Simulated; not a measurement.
**Charge state +1 of H_S in CaS (Fm-3m)**

Aim: the structure, spin and electronic states of H_S in CaS (Fm-3m) with charge +1. The model is a cell of 64 host atoms with 1 S taken out and 1 H put in.

Calculated with an electronic-structure code; plane-wave PAW DFT, PBEsol; relaxation and single points of a defect supercell at fixed charge in a uniform background.

### 1. The starting structure

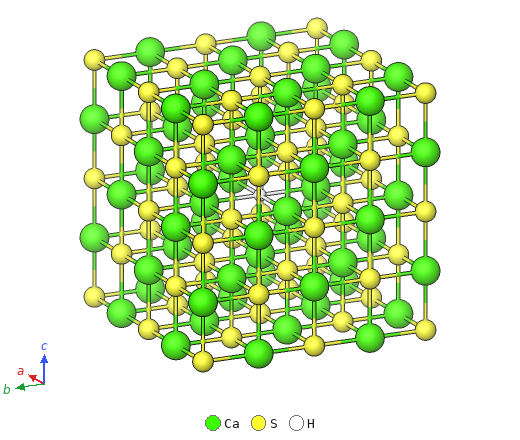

The cell as given, from a free direction (calcium green, sulfur yellow, hydrogen white). Some periodic images of atoms are drawn too.

The cell holds 64 atoms: 32 Ca, 31 S and 1 H. Cell: a = 11.266 Å, b = 11.266 Å, c = 11.266 Å, α = 90.0°, β = 90.0°, γ = 90.0°. It derives from CaS (space group Fm-3m). Nearest the centre at fractional (0.250, 0.500, 0.500): H31 at 0.00 Å, Ca28 at 2.82 Å, Ca27 at 2.82 Å, Ca12 at 2.82 Å, Ca19 at 2.82 Å, Ca25 at 2.82 Å, Ca57 at 2.82 Å, S32 at 3.98 Å. The cell carries charge +1.

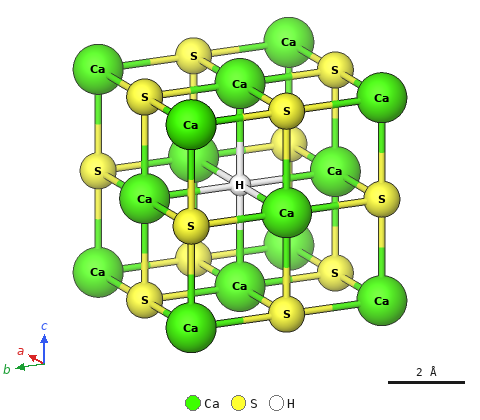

The atoms within 5 Å of the centre.

Structure file:

```xyz
64
Lattice="11.2664 0.0000 0.0000 0.0000 11.2664 0.0000 0.0000 0.0000 11.2664" Properties=species:S:1:pos:R:3 pbc="T T T"
Ca    0.0000    0.0000    0.0000
Ca    0.0000    2.8166    2.8166
Ca    2.8166    0.0000    2.8166
Ca    2.8166    2.8166    0.0000
S     0.0000    0.0000    2.8166
S     0.0000    2.8166    0.0000
S     2.8166    0.0000    0.0000
S     2.8166    2.8166    2.8166
Ca    0.0000    0.0000    5.6332
Ca    0.0000    2.8166    8.4498
Ca    2.8166    0.0000    8.4498
Ca    2.8166    2.8166    5.6332
S     0.0000    0.0000    8.4498
S     0.0000    2.8166    5.6332
S     2.8166    0.0000    5.6332
S     2.8166    2.8166    8.4498
Ca    0.0000    5.6332    0.0000
Ca    0.0000    8.4498    2.8166
Ca    2.8166    5.6332    2.8166
Ca    2.8166    8.4498    0.0000
S     0.0000    5.6332    2.8166
S     0.0000    8.4498    0.0000
S     2.8166    5.6332    0.0000
S     2.8166    8.4498    2.8166
Ca    0.0000    5.6332    5.6332
Ca    0.0000    8.4498    8.4498
Ca    2.8166    5.6332    8.4498
Ca    2.8166    8.4498    5.6332
S     0.0000    5.6332    8.4498
S     0.0000    8.4498    5.6332
H     2.8166    5.6332    5.6332
S     2.8166    8.4498    8.4498
Ca    5.6332    0.0000    0.0000
Ca    5.6332    2.8166    2.8166
Ca    8.4498    0.0000    2.8166
Ca    8.4498    2.8166    0.0000
S     5.6332    0.0000    2.8166
S     5.6332    2.8166    0.0000
S     8.4498    0.0000    0.0000
S     8.4498    2.8166    2.8166
Ca    5.6332    0.0000    5.6332
Ca    5.6332    2.8166    8.4498
Ca    8.4498    0.0000    8.4498
Ca    8.4498    2.8166    5.6332
S     5.6332    0.0000    8.4498
S     5.6332    2.8166    5.6332
S     8.4498    0.0000    5.6332
S     8.4498    2.8166    8.4498
Ca    5.6332    5.6332    0.0000
Ca    5.6332    8.4498    2.8166
Ca    8.4498    5.6332    2.8166
Ca    8.4498    8.4498    0.0000
S     5.6332    5.6332    2.8166
S     5.6332    8.4498    0.0000
S     8.4498    5.6332    0.0000
S     8.4498    8.4498    2.8166
Ca    5.6332    5.6332    5.6332
Ca    5.6332    8.4498    8.4498
Ca    8.4498    5.6332    8.4498
Ca    8.4498    8.4498    5.6332
S     5.6332    5.6332    8.4498
S     5.6332    8.4498    5.6332
S     8.4498    5.6332    5.6332
S     8.4498    8.4498    8.4498
```

Screening for the image-charge correction: ε∞ = 5.32, ε0 = 11.01, computed on the host (DFPT, PBEsol, on the LDA cell), and a cell off the functional's own equilibrium shifts the ionic part.

The cell's shortest repeat is 11.3 Å.

### 2. Relaxation, PBEsol

Random displacements of about 0.05 Å break the site symmetry at the start, so that the relaxation can reach a distorted minimum if there is one. Forces are taken at the zone centre alone. The cell holds 1 electron fewer than the neutral one, with a uniform background that keeps it neutral on the whole.

qp1.relax_smeared/input.yaml

```yaml
crystal:
  lattice:
    - [5.6332188, 0.0, 0.0]
    - [0.0, 5.6332188, 0.0]
    - [0.0, 0.0, 5.6332188]
  atoms:
    - { symbol: Ca, position: [0.0, 0.0, 0.0] }
    - { symbol: Ca, position: [0.0, 0.5, 0.5] }
    - { symbol: Ca, position: [0.5, 0.0, 0.5] }
    - { symbol: Ca, position: [0.5, 0.5, 0.0] }
    - { symbol: S, position: [0.0, 0.0, 0.5] }
    - { symbol: S, position: [0.0, 0.5, 0.0] }
    - { symbol: S, position: [0.5, 0.0, 0.0] }
    - { symbol: S, position: [0.5, 0.5, 0.5] }
  supercell: [2, 2, 2]
  defects: [{ substitution: { at: 30, symbol: H } }]
total_charge: 1
basis:
  ecutwfc: 420
  xc_grid: 2
hamiltonian:
  xc: pbesol
kpoints:
  mp_grid: { grid: [1, 1, 1] }
scf:
  occupations: { method: fermi_dirac, width: 0.01 }
  max_iter: 60
output:
  forces: true
  charged_corrections: { epsilon: 5.32, static_epsilon: 11.01 }
relax:
  f_tol: 0.01
  max_steps: 80
  random_displacement: { amplitude: 0.05, seed: 7 }
checkpoint:
  write: "../qp1.relax_smeared.run"
  compress: false
  write_wavefunctions: true
  write_every: 100000
```

On the command line:

```
> dft run input.yaml --threads 4 --pin off --max-ram 7536MiB --backend cpu --events-out ev --progress --plain --runs-dir out
```

Numbers of over 12 decimals in the logs are rounded to 6 here.

The log of the run:

```text
[... repeated set-up lines and file paths are left out, and long positions are rounded to six places ...]
Engine: dft, x86_64-unknown-linux-gnu
Pseudopotentials: kind: paw
Pseudopotential: Ca, paw, valence charge 10, recommended cutoff 420 eV (normal), Ca.paw
Pseudopotential: S, paw, valence charge 6, recommended cutoff 420 eV (normal), S.paw
Pseudopotential: H, paw, valence charge 1, recommended cutoff 420 eV (normal), H.paw
Functional definition: PBEsol
  exchange = pbesol_x
  correlation = pbesol_c
Crystal: 64 atoms, lattice volume = 1430.078 Å³
Basis set: ecut = 420 eV, 28017 PW (Γ), exchange–correlation on 160×160×160 points (8 copies of the dense FFT grid, shifted against one another)
Bands: 317, of which v1, the nominal top of the filled ones, is band 253 counted from 1 (252 counted from 0)
Symmetry: 1 space group operations
k-points: 1
Non-local potential: Ca, projectors of the file, l = 0: 3, l = 1: 2, l = 2: 2
Non-local potential: S, projectors of the file, l = 0: 2, l = 1: 2, l = 2: 2
Non-local potential: H, projectors of the file, l = 0: 2, l = 1: 1
PAW form: soft (Blöchl's): semilocal exchange-correlation on the pseudo side does not see the compensation charge
PAW frozen core: Ca, regenerated for the run's functional, and the local potential with it (the file was generated under x = pbe(κ = 0.804, μ = 0.219515), c = pbe(β = 0.066725))
PAW frozen core: S, regenerated for the run's functional, and the local potential with it (the file was generated under x = pbe(κ = 0.804, μ = 0.219515), c = pbe(β = 0.066725))
PAW one-centre angular grid: Ca, 110 points (default); XC on 64 Gauss nodes
PAW one-centre angular grid: S, 110 points (default); XC on 64 Gauss nodes
PAW one-centre angular grid: H, 110 points (default); XC on 64 Gauss nodes
Initial density: superposition of atomic densities (neutral atoms scaled as one to the charged cell's electrons: chi_scale 0, normalization atom), corrected by the library's trained network
Initial wavefunctions: pseudopotential atomic-orbital guess
Functional: x = pbesol(κ = 0.804, μ = 0.123457), c = pbesol(β = 0.046)
SCF iter   1: F=—  HF=-84990.138975 eV  |F-HF|=—  |Δ(HF+E_count)|=         —  Δρ=3.23e-3  dr2=3.18e-1  ethr=1.77e-3  ⟨swp⟩=7.0  Hψ=1320  notcnv=0  defer=52
preconditioner: auto → Resta (q_TF=auto, 2.295 Å⁻¹)  ε∞=2.8  [insulator: Δε(μ)=2.096 eV  Ē_g=15.549 eV  σ=0.010 eV  W_gap=1.00  n_scr=256 (ndim 8)  ℏωp=20.6 eV  f_vac=0.000  D(μ)=0.00/eV (n_scr^D=0)  ε∞_Penn≈2.8]
SCF iter   2: F=—  HF=-84990.070219 eV  |F-HF|=—  |Δ(HF+E_count)|=   6.88e-2  Δρ=1.20e-3  dr2=3.35e-2  ethr=6.29e-5  ⟨swp⟩=3.0  Hψ=470  notcnv=0  defer=55
SCF iter   3: F=—  HF=-84990.063385 eV  |F-HF|=—  |Δ(HF+E_count)|=   6.83e-3  Δρ=4.04e-4  dr2=3.14e-3  ethr=6.61e-6  ⟨swp⟩=3.0  Hψ=368  notcnv=0  defer=55
SCF iter   4: F=—  HF=-84990.063351 eV  |F-HF|=—  |Δ(HF+E_count)|=   3.35e-5  Δρ=1.27e-4  dr2=4.09e-4  ethr=6.20e-7  ⟨swp⟩=3.0  Hψ=493  notcnv=0  defer=55
SCF iter   5: F=—  HF=-84990.062417 eV  |F-HF|=—  |Δ(HF+E_count)|=   9.34e-4  Δρ=3.44e-5  dr2=1.86e-5  ethr=8.09e-8  ⟨swp⟩=2.0  Hψ=411  notcnv=0  defer=55
SCF iter   6: F=-84990.062424 eV  HF=-84990.062424 eV  |F-HF|=3.85e-7  |Δ(HF+E_count)|=   6.52e-6  Δρ=6.90e-6  dr2=7.07e-7  ethr=4.94e-10  ⟨swp⟩=4.0  Hψ=1047  notcnv=0
SCF 1 converged in 6 iterations: F = -84990.062424 eV  dr2 = 7.07e-7
  greatest PAW one-centre occupation: 0.995 electrons in one spin orbital (limit 2), on the Ca atom at site 18 (counted from 0), in its partial waves of l = 0
relax step   1: F+E_penalty+E_count = -84990.06242425 eV  Δ(F+E_penalty+E_count) = +0.000e0 eV  max|allowed force component| = 5.805e-1 eV/Å  Δτ_max = 0.0000 Å  (6 SCF iters, dr2 threshold 2.50e-6 eV, accepted)
[... the SCF cycles and remarks between the steps are left out from here to the last step ...]
relax step   2: F+E_penalty+E_count = -84989.99188067 eV  Δ(F+E_penalty+E_count) = +7.054e-2 eV  max|allowed force component| = 7.485e-1 eV/Å  Δτ_max = 0.1947 Å  (6 SCF iters, dr2 threshold 2.11e-5 eV, rejected (line search))
relax step   3: F+E_penalty+E_count = -84990.66787718 eV  Δ(F+E_penalty+E_count) = -6.055e-1 eV  max|allowed force component| = 4.376e-2 eV/Å  Δτ_max = 0.0914 Å  (7 SCF iters, accepted)
relax step   4: F+E_penalty+E_count = -84990.67224786 eV  Δ(F+E_penalty+E_count) = -4.371e-3 eV  max|allowed force component| = 8.550e-3 eV/Å  Δτ_max = 0.0341 Å  (6 SCF iters, dr2 threshold 1.20e-7 eV, accepted)
relax step   5: F+E_penalty+E_count = -84990.67224786 eV  Δ(F+E_penalty+E_count) = -4.802e-9 eV  max|allowed force component| = 8.553e-3 eV/Å  Δτ_max = 0.0000 Å  (3 SCF iters, accepted)
relax step   6: F+E_penalty+E_count = -84990.67236604 eV  Δ(F+E_penalty+E_count) = -1.182e-4 eV  max|allowed force component| = 1.060e-2 eV/Å  Δτ_max = 0.0191 Å  (5 SCF iters, accepted)
relax step   7: F+E_penalty+E_count = -84990.67243958 eV  Δ(F+E_penalty+E_count) = -7.354e-5 eV  max|allowed force component| = 4.420e-4 eV/Å  Δτ_max = 0.0045 Å  (4 SCF iters, dr2 threshold 1.12e-7 eV, accepted)
iter 1 solved again at ethr=2.39e-11 eV; its pass at ethr=3.10e-3 eV (dr2=1.21e-7 eV) is discarded
SCF iter   1: F=—  HF=-84990.670056 eV  |F-HF|=—  |Δ(HF+E_count)|=         —  Δρ=3.38e-6  dr2=1.28e-7  ethr=2.39e-11  ⟨swp⟩=3.0  Hψ=1164  notcnv=0  defer=55
SCF iter   2: F=—  HF=-84990.672440 eV  |F-HF|=—  |Δ(HF+E_count)|=   2.38e-3  Δρ=1.76e-6  dr2=3.00e-8  ethr=1.98e-11  ⟨swp⟩=2.0  Hψ=1108  notcnv=0
SCF iter   3: F=-84990.672440 eV  HF=-84990.672440 eV  |F-HF|=8.11e-9  |Δ(HF+E_count)|=   1.82e-8  Δρ=9.69e-7  dr2=9.21e-9  ethr=5.92e-12  ⟨swp⟩=2.0  Hψ=761  notcnv=0
SCF 8 converged in 3 iterations: F = -84990.672440 eV  dr2 = 9.21e-9
relax step   8: F+E_penalty+E_count = -84990.67243961 eV  Δ(F+E_penalty+E_count) = -2.733e-8 eV  max|allowed force component| = 4.813e-4 eV/Å  Δτ_max = 0.0000 Å  (3 SCF iters, accepted)
NSCF: frozen V_eff on 1 k-points
the band table was solved once a step of the walk had ended and its energy, with any forces and stress, was formed, with the checks that follow a solve (1461 applications of the Hamiltonian). They found nothing against the state; [...]
SCF converged after 3 iterations
Free energy (F): -84990.672440 eV
Harris-Foulkes:  -84990.672440 eV  (|F-HF|=8.11e-9)
Internal energy: -84990.672440 eV  (E = F + TS)
E sigma→0 (E₀):  -84990.672440 eV
Fermi energy:    7.205127 eV
--- Per-component energies (eV) ---
  E_band       = -4203.090215
  E_kinetic    = 12263.441476
  E_local      = -26160.767059  (includes V_loc(G=0)·N_el)
  E_nonlocal   = 2943.280531
  E_hartree    = 8600.596845
  E_xc         = -7373.333120
  E_vxc        = -8221.141667  (∫ρ·V_xc dr)
  E_paw        = -44888.190435  (= ΣΔE_a)
  E_vpaw       = -2229.094595  (= ΣTr[D̂ρ^β])
  E_aug_tail   = -0.001154  (compensation charges beyond the density's cutoff)
  E_ewald      = -30381.421371
  E_core_change = 5.721847  (= ΣΔE_core)
  E_smearing   = -0.000000  (= −TS)
  E_closure    = -0.000000  (closes the sum)
  E_deformation_potential = 14.736207  (in the stress; not in F)
  Σ components = -84990.672440   (vs F -84990.672440, Δ=0.00e0)
--- Forces (eV/Å), atoms counted from 1 ---
  atom   1  Ca     0.00002509    -0.00005054    -0.00008311
  atom   2  Ca    -0.00001130     0.00002933     0.00000824
  [... 9 atoms left out ...]
  atom  12  Ca    -0.00000163     0.00034978     0.00002455
  [... 1 atom left out ...]
  atom  14  S     -0.00000418    -0.00008322    -0.00006643
  [... 4 atoms left out ...]
  atom  19  Ca    -0.00001041     0.00004960     0.00041971
  [... 4 atoms left out ...]
  atom  24  S     -0.00002083    -0.00005515    -0.00007624
  atom  25  Ca    -0.00000118     0.00008935     0.00002762
  [... 1 atom left out ...]
  atom  27  Ca     0.00004320     0.00003462     0.00048195
  atom  28  Ca    -0.00000066     0.00037211     0.00004112
  [... 1 atom left out ...]
  atom  30  S     -0.00001428    -0.00007974    -0.00005065
  atom  31  H      0.00002555    -0.00042141    -0.00016887
  [... 25 atoms left out ...]
  atom  57  Ca    -0.00002025     0.00007539     0.00005514
  [... 7 atoms left out ...]
  max |Σ_I F_I| component: 3.92e-5 eV/Å
--- Charged-cell corrections in eV (Makov–Payne, q = +1.000 e, ε = 11.010) ---
  F (periodic)     = -84990.672440  (uncorrected; the corrections below are reported, never added to it)
  E_corr1          = +0.164685  (monopole, q²α_M/2εL)
  F Makov-Payne    = -84990.507755  (F + E_corr1; no measured alignment; for a localised charge, not one spread in a band: unchecked)
  no potential alignment in this run, which stands beside a crystal: run the host's input off dft write-host-input, and read the two finished runs by dft place-levels (neither reads a slab, a wire or a sheet, whose cell leaves a vacuum)
--- Band table (eV) ---
  k-point 0: bands = ["-32.9814", "-32.9779", "-32.9779", "-32.9779", [... 309 left out ...] "11.5654", "11.5654", "11.5654", "11.5889"]
--- Relaxed structure (8 steps of the walk, 7 accepted, 0 SCFs on fresh bases) ---
  F+E_penalty+E_count = -84990.67243961 eV   max|allowed force component| = 4.813e-4 eV/Å
  atoms:
    - { symbol: Ca, position: [-0.000178, -0.000477, -7.020805339298085e-5] }
    - { symbol: Ca, position: [6.784015454915729e-6, 0.249155, 0.249560] }
    [... 9 atoms left out ...]
    - { symbol: Ca, position: [0.250373, 0.244019, 0.499927] }
    [... 1 atom left out ...]
    - { symbol: S, position: [0.002974, 0.252119, 0.499929] }
    [... 4 atoms left out ...]
    - { symbol: Ca, position: [0.250374, 0.499524, 0.244426] }
    [... 4 atoms left out ...]
    - { symbol: S, position: [0.250374, 0.746922, 0.252517] }
    - { symbol: Ca, position: [-0.005081, 0.499523, 0.499926] }
    [... 1 atom left out ...]
    - { symbol: Ca, position: [0.250373, 0.499525, 0.755334] }
    - { symbol: Ca, position: [0.250373, 0.754929, 0.499926] }
    [... 1 atom left out ...]
    - { symbol: S, position: [0.002966, 0.746926, 0.499929] }
    - { symbol: H, position: [0.250369, 0.499640, 0.500007] }
    [... 25 atoms left out ...]
    - { symbol: Ca, position: [0.505829, 0.499524, 0.499926] }
    [... 7 atoms left out ...]
```

Wall time 23 s (4 threads of AMD EPYC 9R45, shared host); peak memory 1.7 GiB.

Relaxation path:

```
step  energy less that of the first step (eV)  largest force component (eV/Å)
   1                                   0.0000                          0.5805
   2                                   0.0705                          0.7485
   3                                  -0.6055                          0.0438
   4                                  -0.6098                          0.0086
   5                                  -0.6098                          0.0086
   6                                  -0.6099                          0.0106
   7                                  -0.6100                          0.0004
   8                                  -0.6100                          0.0005
```

Relaxation step 2 was tried and not accepted.

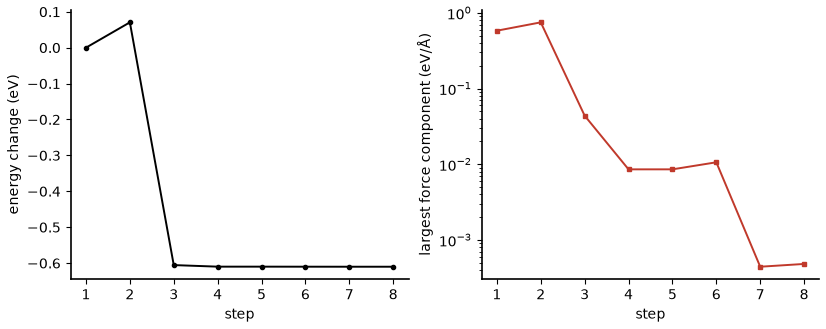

Energy and largest force along the relaxation.

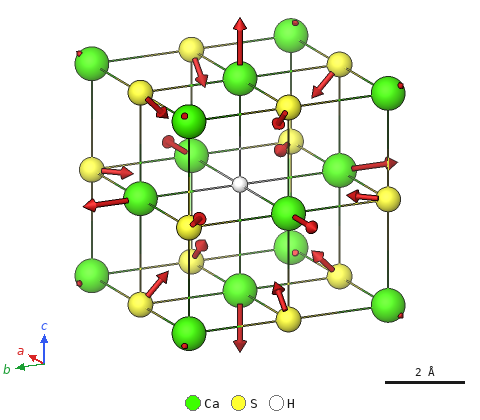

Displacements in the relaxation from the typed sites near the centre, exaggerated, the mean shift taken out; the longest in the cell stands for 0.06 Å.

The atoms that moved most (Å, from the sites as typed, ahead of the random displacement, the mean shift of all atoms taken out):

```
atom      dx      dy      dz  length
Ca12   0.000  -0.062   0.000   0.062
Ca19   0.000   0.000  -0.062   0.062
Ca57   0.061   0.000   0.000   0.061
Ca25  -0.061   0.000   0.000   0.061
Ca27   0.000   0.000   0.061   0.061
Ca28   0.000   0.061   0.000   0.061
  S8   0.000   0.029   0.029   0.041
 S46  -0.029   0.029   0.000   0.041
```

The largest force component ends at 0.0005 eV/Å, within the tolerance of 0.01 eV/Å. The energy fell by 0.61 eV, counted from the randomly displaced start.

Neighbours of H31 at the end:

```
atom  distance (Å)
Ca28         2.876
Ca27         2.877
Ca25         2.878
Ca57         2.878
Ca19         2.879
Ca12         2.880
 S32         3.940
 S30         3.941
 S62         3.941
 S29         3.941
 S61         3.941
 S24         3.942
 S16         3.942
 S21         3.942
 S53         3.943
 S14         3.943
```

[end of part 1 of 2]

[Logs are printed without paths, hosts, clocks, repeated set-up lines and the standing remarks that a program may print on its own settings, such as how far it seeks lower states.]

[Hosts, paths, dates, database ids (printed as entryN), source tags and the programs' standing remarks are cut or masked in the printed files.]

[A defect's name tells the site on which it was built; relaxed atoms can leave that site.]

[For some hosts the program warned that the k-mesh of the response run may be too coarse for force constants and the static dielectric constant; such warnings are not shown here.]
